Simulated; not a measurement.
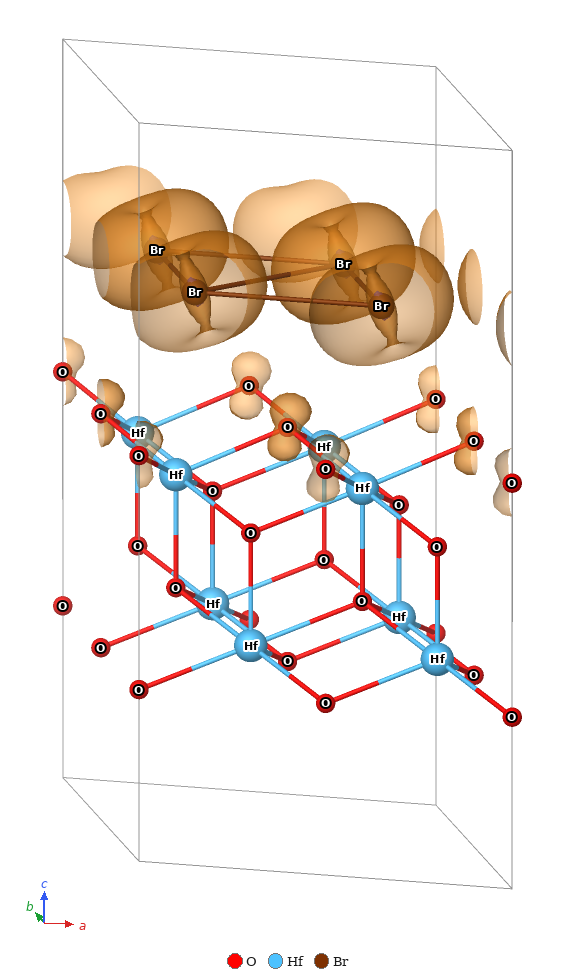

Figure 1: Hf2BrO4 (slab). Isosurfaces of the spin density (up minus down) at +0.03 (orange) and −0.03 e/Å³ (purple), seen slightly off an axis. Sticks mark near contacts.

A point of a scan over the structure, not its minimum; not relaxed (largest force 0.6 eV/Å); PAW files of the earlier set (soft_1); spin-polarised.

These are results of an electronic-structure code, DFT PBE+D3(BJ), scalar-relativistic, plane waves, PAW, not measurements.

```xyz
7
Lattice="3.5874 0.0000 0.0000 -1.7937 3.1068 0.0000 0.0000 0.0000 21.3612" Properties=species:S:1:pos:R:3 pbc="T T T"
O     0.0000    0.0000    4.0001
Hf    1.7937    1.0356    4.7324
O     0.0000    2.0712    5.4646
O     1.7937    1.0356    6.8294
Hf    0.0000    2.0712    7.5708
O     0.0000    0.0000    8.3612
Br    0.8968    0.5178   11.3612
```

Describe the spin distribution.

The spin density sits on Br: +0.7 μB in one cell of 7 atoms: a single local moment. The cell of the calculation (7 atoms) carries 0.8 μB of net spin moment.

A run of the PBE+D3(BJ) single point behind this (7 atoms in its input) took 2.1 min of wall time on one thread of Arm Neoverse V2, with a peak memory of 0.69 GiB. The host was shared, and the program was a development build.
